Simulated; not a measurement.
# C_Si (0) in a 64-atom cell of Si (Fd-3m)

How does the lattice of Si (Fd-3m) respond to C_Si at charge 0, and which states lie at the filling edge? The model is a cell of 64 host atoms with 1 Si taken out and 1 C put in.

Main program and level: unnamed code; plane-wave PAW DFT, PBE; relaxation and single points of a defect supercell.

## (1) The starting structure

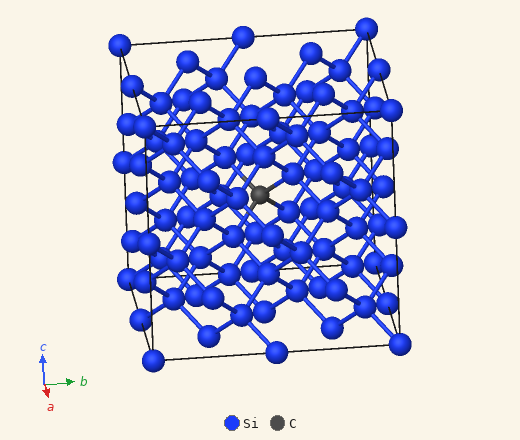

The starting structure, seen slightly off an axis (silicon blue, carbon dark grey). Bonds to atoms that aren't drawn are left out. Some periodic images of atoms are drawn too.

The cell holds 64 atoms: 63 Si and 1 C. Its edges and angles: a = 10.940 Å, b = 10.940 Å, c = 10.940 Å, α = 90.0°, β = 90.0°, γ = 90.0°. It derives from Si (space group Fd-3m). Nearest the centre at fractional (0.500, 0.500, 0.500): C57 at 0.00 Å, Si16 at 2.37 Å, Si38 at 2.37 Å, Si23 at 2.37 Å, Si61 at 2.37 Å, Si28 at 3.87 Å, Si19 at 3.87 Å, Si12 at 3.87 Å.

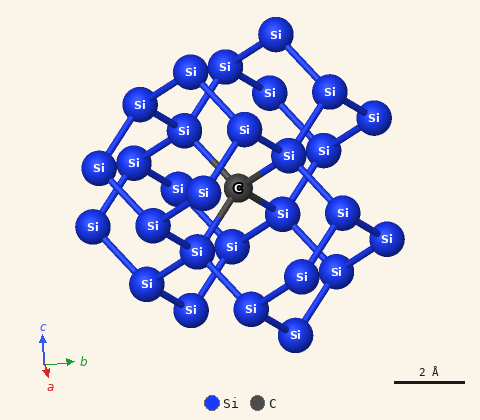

The atoms within 5 Å of the centre.

Structure file:

```xyz
64
Lattice="10.9396 0.0000 0.0000 0.0000 10.9396 0.0000 0.0000 0.0000 10.9396" Properties=species:S:1:pos:R:3 pbc="T T T"
Si    0.0000    0.0000    0.0000
Si    0.0000    2.7349    2.7349
Si    2.7349    0.0000    2.7349
Si    2.7349    2.7349    0.0000
Si    1.3674    1.3674    1.3674
Si    1.3674    4.1023    4.1023
Si    4.1023    1.3674    4.1023
Si    4.1023    4.1023    1.3674
Si    0.0000    0.0000    5.4698
Si    0.0000    2.7349    8.2047
Si    2.7349    0.0000    8.2047
Si    2.7349    2.7349    5.4698
Si    1.3674    1.3674    6.8372
Si    1.3674    4.1023    9.5721
Si    4.1023    1.3674    9.5721
Si    4.1023    4.1023    6.8372
Si    0.0000    5.4698    0.0000
Si    0.0000    8.2047    2.7349
Si    2.7349    5.4698    2.7349
Si    2.7349    8.2047    0.0000
Si    1.3674    6.8372    1.3674
Si    1.3674    9.5721    4.1023
Si    4.1023    6.8372    4.1023
Si    4.1023    9.5721    1.3674
Si    0.0000    5.4698    5.4698
Si    0.0000    8.2047    8.2047
Si    2.7349    5.4698    8.2047
Si    2.7349    8.2047    5.4698
Si    1.3674    6.8372    6.8372
Si    1.3674    9.5721    9.5721
Si    4.1023    6.8372    9.5721
Si    4.1023    9.5721    6.8372
Si    5.4698    0.0000    0.0000
Si    5.4698    2.7349    2.7349
Si    8.2047    0.0000    2.7349
Si    8.2047    2.7349    0.0000
Si    6.8372    1.3674    1.3674
Si    6.8372    4.1023    4.1023
Si    9.5721    1.3674    4.1023
Si    9.5721    4.1023    1.3674
Si    5.4698    0.0000    5.4698
Si    5.4698    2.7349    8.2047
Si    8.2047    0.0000    8.2047
Si    8.2047    2.7349    5.4698
Si    6.8372    1.3674    6.8372
Si    6.8372    4.1023    9.5721
Si    9.5721    1.3674    9.5721
Si    9.5721    4.1023    6.8372
Si    5.4698    5.4698    0.0000
Si    5.4698    8.2047    2.7349
Si    8.2047    5.4698    2.7349
Si    8.2047    8.2047    0.0000
Si    6.8372    6.8372    1.3674
Si    6.8372    9.5721    4.1023
Si    9.5721    6.8372    4.1023
Si    9.5721    9.5721    1.3674
C     5.4698    5.4698    5.4698
Si    5.4698    8.2047    8.2047
Si    8.2047    5.4698    8.2047
Si    8.2047    8.2047    5.4698
Si    6.8372    6.8372    6.8372
Si    6.8372    9.5721    9.5721
Si    9.5721    6.8372    9.5721
Si    9.5721    9.5721    6.8372
```

Screening for the image-charge correction: ε∞ = 12.98, ε0 = 12.98, from a response run on this crystal (DFPT, PBE) at that run's own cell.

The cell's shortest repeat is 10.9 Å.

## (2) Relaxation, PBE

Each atom starts 0.05 Å or so off its site in a random direction: a symmetric start keeps its symmetry, and would miss off-centre moves and Jahn–Teller distortions. Forces are taken at the zone centre alone.

File q0.relax_smeared/input.yaml:

```yaml
crystal:
  lattice:
    - [5.46978413, 0.0, 0.0]
    - [0.0, 5.46978413, 0.0]
    - [0.0, 0.0, 5.46978413]
  atoms:
    - { symbol: Si, position: [0.0, 0.0, 0.0] }
    - { symbol: Si, position: [0.0, 0.5, 0.5] }
    - { symbol: Si, position: [0.5, 0.0, 0.5] }
    - { symbol: Si, position: [0.5, 0.5, 0.0] }
    - { symbol: Si, position: [0.25, 0.25, 0.25] }
    - { symbol: Si, position: [0.25, 0.75, 0.75] }
    - { symbol: Si, position: [0.75, 0.25, 0.75] }
    - { symbol: Si, position: [0.75, 0.75, 0.25] }
  supercell: [2, 2, 2]
  defects: [{ substitution: { at: 56, symbol: C } }]
basis:
  ecutwfc: 420
  xc_grid: 2
hamiltonian:
  xc: pbe
kpoints:
  mp_grid: { grid: [1, 1, 1] }
scf:
  occupations: { method: fermi_dirac, width: 0.01 }
  max_iter: 60
output:
  forces: true
  charged_corrections: { epsilon: 12.98, static_epsilon: 12.98 }
relax:
  f_tol: 0.01
  max_steps: 80
  random_displacement: { amplitude: 0.05, seed: 557 }
checkpoint:
  write: "../q0.relax_smeared.run"
  compress: false
  write_wavefunctions: true
  write_every: 100000
```

Command:

```bash
> dft run input.yaml --threads 4 --pin off --max-ram 9420MiB --backend cpu --events-out ev --progress --plain --runs-dir out
```

Numbers of over 12 decimals in the logs are rounded to 6 here.

Output:

```text
[... repeated set-up lines and file paths are left out, and long positions are rounded to six places ...]
Engine: dft, aarch64-unknown-linux-gnu
Pseudopotentials: kind: paw
Pseudopotential: Si, paw, valence charge 4, recommended cutoff 420 eV (normal), Si.paw
Pseudopotential: C, paw, valence charge 4, recommended cutoff 420 eV (normal), C.paw
Functional definition: PBE
  parameter kappa = 0.804
  parameter beta = 0.066725
  exchange = pbe_x(kappa = kappa, mu = beta*pi^2/3)
  correlation = pbe_c(beta = beta)
Crystal: 64 atoms, lattice volume = 1309.184 Å³
Basis set: ecut = 420 eV, 25677 PW (Γ), exchange–correlation on 150×150×150 points (8 copies of the dense FFT grid, shifted against one another)
Bands: 192, of which v1, the nominal top of the filled ones, is band 128 counted from 1 (127 counted from 0)
Symmetry: 1 space group operations
k-points: 1
Non-local potential: Si, projectors of the file, l = 0: 2, l = 1: 2, l = 2: 2
Non-local potential: C, projectors of the file, l = 0: 2, l = 1: 2, l = 2: 1
PAW form: soft (Blöchl's): semilocal exchange-correlation on the pseudo side does not see the compensation charge
PAW one-centre angular grid: Si, 110 points (default); XC on 64 Gauss nodes
PAW one-centre angular grid: C, 110 points (default); XC on 64 Gauss nodes
Initial density: superposition of atomic densities (neutral atoms: chi_scale 0, normalization atom), corrected by the library's trained network
Initial wavefunctions: pseudopotential atomic-orbital guess
Functional: x = pbe(κ = 0.804, μ = 0.219515), c = pbe(β = 0.066725)
SCF iter   1: F=—  HF=-40295.799611 eV  |F-HF|=—  |Δ(HF+E_count)|=         —  Δρ=2.06e-3  dr2=9.16e-2  ethr=1.77e-3  ⟨swp⟩=6.0  Hψ=884  notcnv=0  defer=45
preconditioner: auto → Resta (q_TF=auto, 2.079 Å⁻¹)  ε∞=5.4  [insulator: Δε(μ)=0.484 eV  Ē_g=7.863 eV  σ=0.010 eV  W_gap=1.00  n_scr=202 (ndim 8)  ℏωp=16.4 eV  f_vac=0.000  D(μ)=0.00/eV (n_scr^D=0)  ε∞_Penn≈5.4]
SCF iter   2: F=—  HF=-40295.787344 eV  |F-HF|=—  |Δ(HF+E_count)|=   1.23e-2  Δρ=1.27e-3  dr2=3.62e-2  ethr=3.58e-5  ⟨swp⟩=2.0  Hψ=231  notcnv=0  defer=55
SCF iter   3: F=—  HF=-40295.781097 eV  |F-HF|=—  |Δ(HF+E_count)|=   6.25e-3  Δρ=2.22e-4  dr2=5.28e-4  ethr=1.41e-5  ⟨swp⟩=2.0  Hψ=228  notcnv=0  defer=57
SCF iter   4: F=—  HF=-40295.780984 eV  |F-HF|=—  |Δ(HF+E_count)|=   1.13e-4  Δρ=5.90e-5  dr2=8.73e-5  ethr=2.06e-7  ⟨swp⟩=2.0  Hψ=263  notcnv=0  defer=57
iter 5 did not close the SCF: its close was put off for the readings that it lacked (scf_convergence_deferred on its scf_iter line)
SCF iter   5: F=-40295.781083 eV  HF=-40295.781081 eV  |F-HF|=2.32e-6  |Δ(HF+E_count)|=   9.63e-5  Δρ=8.96e-6  dr2=1.66e-6  ethr=3.41e-8  ⟨swp⟩=2.0  Hψ=263  notcnv=0  defer=57
SCF iter   6: F=-40295.781084 eV  HF=-40295.781084 eV  |F-HF|=9.57e-8  |Δ(HF+E_count)|=   3.09e-6  Δρ=2.05e-6  dr2=7.36e-8  ethr=6.49e-10  ⟨swp⟩=2.0  Hψ=571  notcnv=0
SCF 1 converged in 6 iterations: F = -40295.781084 eV  dr2 = 7.36e-8
  greatest PAW one-centre occupation: 0.640 electrons in one spin orbital (limit 2), on the C atom at site 56 (counted from 0), in its partial waves of l = 0
relax step   1: F+E_penalty+E_count = -40295.78108374 eV  Δ(F+E_penalty+E_count) = +0.000e0 eV  max|allowed force component| = 2.101e0 eV/Å  Δτ_max = 0.0000 Å  (6 SCF iters, dr2 threshold 2.50e-6 eV, accepted)
[... the SCF cycles and remarks between the steps are left out from here to the last step ...]
relax step   2: F+E_penalty+E_count = -40298.03269077 eV  Δ(F+E_penalty+E_count) = -2.252e0 eV  max|allowed force component| = 1.069e0 eV/Å  Δτ_max = 0.1949 Å  (6 SCF iters, dr2 threshold 1.00e-4 eV, accepted)
relax step   3: F+E_penalty+E_count = -40298.62570643 eV  Δ(F+E_penalty+E_count) = -5.930e-1 eV  max|allowed force component| = 4.952e-1 eV/Å  Δτ_max = 0.1031 Å  (5 SCF iters, dr2 threshold 7.14e-5 eV, accepted)
relax step   4: F+E_penalty+E_count = -40298.75303531 eV  Δ(F+E_penalty+E_count) = -1.273e-1 eV  max|allowed force component| = 1.854e-1 eV/Å  Δτ_max = 0.1051 Å  (5 SCF iters, dr2 threshold 5.26e-5 eV, accepted)
relax step   5: F+E_penalty+E_count = -40298.76489355 eV  Δ(F+E_penalty+E_count) = -1.186e-2 eV  max|allowed force component| = 5.845e-3 eV/Å  Δτ_max = 0.0226 Å  (5 SCF iters, dr2 threshold 4.82e-6 eV, accepted)
iter 1 solved again at ethr=2.80e-10 eV; its pass at ethr=3.10e-3 eV (dr2=7.16e-7 eV) is discarded
SCF iter   1: F=—  HF=-40298.764959 eV  |F-HF|=—  |Δ(HF+E_count)|=         —  Δρ=5.41e-6  dr2=7.23e-7  ethr=2.80e-10  ⟨swp⟩=1.0  Hψ=534  notcnv=0  defer=57
SCF iter   2: F=—  HF=-40298.764894 eV  |F-HF|=—  |Δ(HF+E_count)|=   6.55e-5  Δρ=3.41e-6  dr2=2.47e-7  ethr=2.80e-10  ⟨swp⟩=2.0  Hψ=263  notcnv=0  defer=57
SCF iter   3: F=-40298.764894 eV  HF=-40298.764894 eV  |F-HF|=1.10e-8  |Δ(HF+E_count)|=   1.33e-7  Δρ=1.22e-6  dr2=3.48e-8  ethr=3.91e-11  ⟨swp⟩=4.0  Hψ=523  notcnv=0
SCF 6 converged in 3 iterations: F = -40298.764894 eV  dr2 = 3.48e-8
relax step   6: F+E_penalty+E_count = -40298.76489381 eV  Δ(F+E_penalty+E_count) = -2.525e-7 eV  max|allowed force component| = 5.807e-3 eV/Å  Δτ_max = 0.0000 Å  (3 SCF iters, accepted)
NSCF: frozen V_eff on 1 k-points
the band table was solved once a step of the walk had ended and its energy, with any forces and stress, was formed, with the checks that follow a solve (1065 applications of the Hamiltonian). They found nothing against the state; [...]
SCF converged after 3 iterations
Free energy (F): -40298.764894 eV
Harris-Foulkes:  -40298.764894 eV  (|F-HF|=1.10e-8)
Internal energy: -40298.764894 eV  (E = F + TS)
E sigma→0 (E₀):  -40298.764894 eV
Fermi energy:    6.289380 eV
--- Per-component energies (eV) ---
  E_band       = 253.674838
  E_kinetic    = 2617.183232
  E_local      = -1961.893741  (includes V_loc(G=0)·N_el)
  E_nonlocal   = 1645.491244
  E_hartree    = 551.496507
  E_xc         = -3510.770869
  E_vxc        = -2986.612401  (∫ρ·V_xc dr)
  E_paw        = -32404.979781  (= ΣΔE_a)
  E_vpaw       = -163.486622  (= ΣTr[D̂ρ^β])
  E_aug_tail   = 0.000396  (compensation charges beyond the density's cutoff)
  E_ewald      = -7235.291881
  E_smearing   = -0.000000  (= −TS)
  E_closure    = 0.000000  (closes the sum)
  Σ components = -40298.764894   (vs F -40298.764894, Δ=0.00e0)
--- Forces (eV/Å), atoms counted from 1 ---
  atom   1  Si     0.00144404    -0.00111287    -0.00015008
  atom   2  Si    -0.00045366    -0.00034788    -0.00170295
  [... 9 atoms left out ...]
  atom  12  Si    -0.00434143    -0.00287175     0.00103216
  [... 3 atoms left out ...]
  atom  16  Si    -0.00419516    -0.00311180     0.00009185
  [... 2 atoms left out ...]
  atom  19  Si    -0.00403952    -0.00179876    -0.00229444
  [... 3 atoms left out ...]
  atom  23  Si    -0.00213446     0.00051441    -0.00177259
  [... 4 atoms left out ...]
  atom  28  Si    -0.00390065     0.00477686     0.00580677
  [... 9 atoms left out ...]
  atom  38  Si     0.00000937    -0.00329334     0.00060529
  [... 3 atoms left out ...]
  atom  42  Si     0.00249420    -0.00178436     0.00537776
  [... 1 atom left out ...]
  atom  44  Si     0.00391640    -0.00327013     0.00092528
  [... 12 atoms left out ...]
  atom  57  C     -0.00026665    -0.00095193     0.00062422
  [... 3 atoms left out ...]
  atom  61  Si     0.00129083    -0.00066213     0.00226004
  [... 3 atoms left out ...]
  max |Σ_I F_I| component: 5.42e-6 eV/Å
--- Band table (eV) ---
  k-point 0: bands = ["-6.6375", "-5.6097", "-4.7206", "-4.7204", [... 184 left out ...] "10.5753", "10.5754", "10.6707", "10.6709"]
--- Relaxed structure (6 steps of the walk, 6 accepted, 0 SCFs on fresh bases) ---
  F+E_penalty+E_count = -40298.76489381 eV   max|allowed force component| = 5.807e-3 eV/Å
  atoms:
    - { symbol: Si, position: [-0.000254, -0.000428, -0.000226] }
    - { symbol: Si, position: [-0.000668, 0.249743, 0.249985] }
    [... 9 atoms left out ...]
    - { symbol: Si, position: [0.255656, 0.255410, 0.499066] }
    [... 3 atoms left out ...]
    - { symbol: Si, position: [0.392419, 0.392188, 0.607155] }
    [... 2 atoms left out ...]
    - { symbol: Si, position: [0.255640, 0.498867, 0.255615] }
    [... 3 atoms left out ...]
    - { symbol: Si, position: [0.392415, 0.606965, 0.392356] }
    [... 4 atoms left out ...]
    - { symbol: Si, position: [0.255643, 0.743670, 0.500417] }
    [... 9 atoms left out ...]
    - { symbol: Si, position: [0.607149, 0.392236, 0.392373] }
    [... 3 atoms left out ...]
    - { symbol: Si, position: [0.500467, 0.255425, 0.743930] }
    [... 1 atom left out ...]
    - { symbol: Si, position: [0.743876, 0.255427, 0.500452] }
    [... 12 atoms left out ...]
    - { symbol: C, position: [0.499800, 0.499626, 0.499783] }
    [... 3 atoms left out ...]
    - { symbol: Si, position: [0.607240, 0.607005, 0.607163] }
    [... 3 atoms left out ...]
```

The job ended after 29 s (4 threads of Arm Neoverse V1, shared host; peak memory 1.1 GiB).

Step by step:

```tsv
step	energy less that of the first step (eV)	largest force component (eV/Å)
1	0.0000	2.1008
2	-2.2516	1.0687
3	-2.8446	0.4951
4	-2.9720	0.1854
5	-2.9838	0.0058
6	-2.9838	0.0058
```

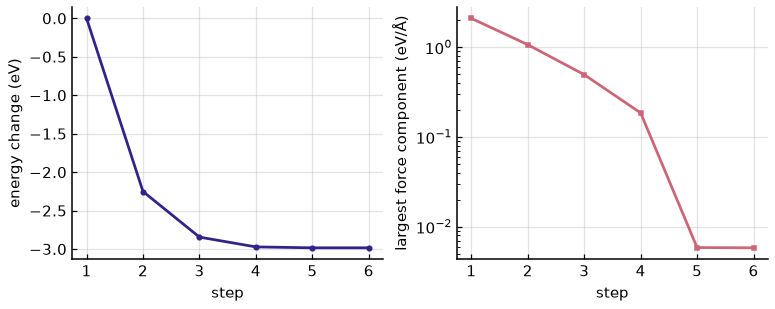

Energy and largest force along the relaxation.

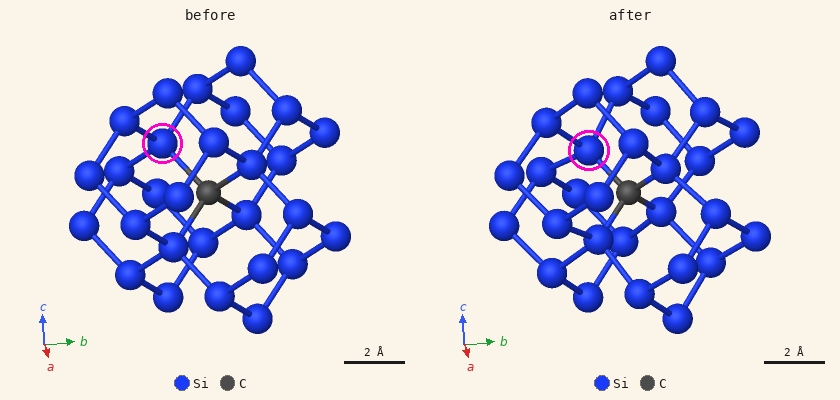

Before and after: the atoms that start within 5 Å of the centre. Si16, which moves most, is ringed if it is among them.

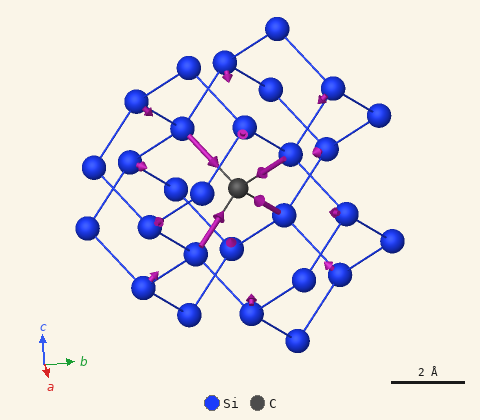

Displacements in the relaxation from the typed sites near the centre, exaggerated, the mean shift taken out; the longest in the cell stands for 0.33 Å.

The atoms that moved most (Å, from the sites as typed, ahead of the random displacement, the mean shift of all atoms taken out):

```tsv
atom	dx	dy	dz	length
Si16	0.193	0.193	-0.193	0.334
Si38	-0.193	0.193	0.192	0.334
Si23	0.193	-0.193	0.192	0.334
Si61	-0.192	-0.192	-0.193	0.333
Si34	-0.008	0.065	0.064	0.092
Si28	0.064	-0.065	0.007	0.091
Si44	-0.065	0.064	0.007	0.091
Si51	-0.065	0.008	0.064	0.091
```

The largest force component ends at 0.0058 eV/Å, within the tolerance of 0.01 eV/Å. The energy fell by 2.98 eV, counted from the randomly displaced start.

Neighbours of C57 at the end:

```tsv
atom	distance (Å)
Si38	2.035
Si23	2.035
Si16	2.035
Si61	2.035
Si28	3.776
Si51	3.777
Si58	3.777
Si34	3.777
Si44	3.777
Si50	3.777
Si60	3.777
Si59	3.777
Si27	3.777
Si19	3.777
Si42	3.778
Si12	3.778
```

(Continued in part 2 of 2.)

[Logs are printed without paths, hosts, clocks, repeated set-up lines and the standing remarks that a program may print on its own settings, such as how far it seeks lower states.]

[Hosts, paths, dates, database ids (printed as entryN), source tags and the programs' standing remarks are cut or masked in the printed files.]

[A defect's name tells the site on which it was built; relaxed atoms can leave that site.]

[For some hosts the program warned that the k-mesh of the response run may be too coarse for force constants and the static dielectric constant; such warnings are not shown here.]
